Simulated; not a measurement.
# ZrSeS: absorption of a single sheet

A sheet of ZrSeS, a = 3.744 Å in the plane. Its cell was built from a single layer of TiSeS, with all Ti replaced by Zr. The program computed the response with PBE, for independent particles, on a mesh of 6 × 6 × 1 k-points, with Gaussian lines of 0.25 eV full width. The curve is for a free sheet in a vacuum, with light falling on it at a right angle.

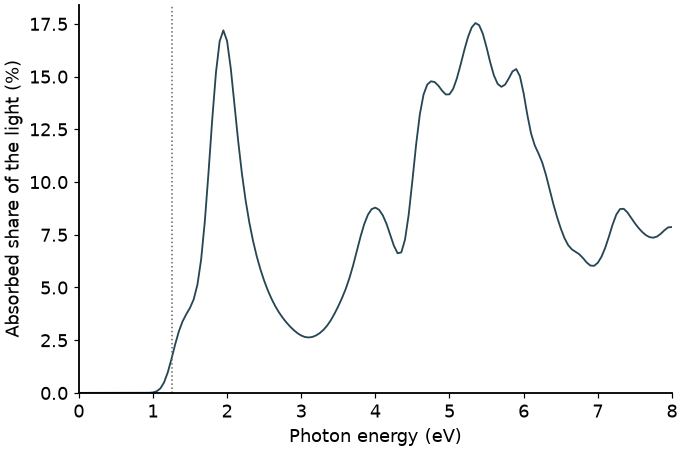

The dotted line marks the smallest vertical gap on the mesh, 1.26 eV. In the range drawn absorption is strongest at 5.3 eV, where the sheet takes up 17.5 % of the light. The first maximum lies at 2.0 eV with 17.2 %.

Small bumps, above all near the onset, can be left over from the k-mesh. The attraction between electron and hole, which binds excitons especially strongly in sheets, is left out. Local fields are left out too. The smallest gap of all, 0.77 eV on the mesh, is indirect; the weak absorption that sets in there needs phonons and is missing here. PBE as a rule gives too small a gap, which the missing attraction, strong in sheets, offsets in part. Whether the sheet is stable in this form isn't tested.

The run (SCF and optical response, PBE, ZrSeS, 3 atoms, k-mesh 7×7×1, cutoff 420 eV, dense mesh 6×6×1) took 17 s on 4 threads of Arm Neoverse V2, shared host.
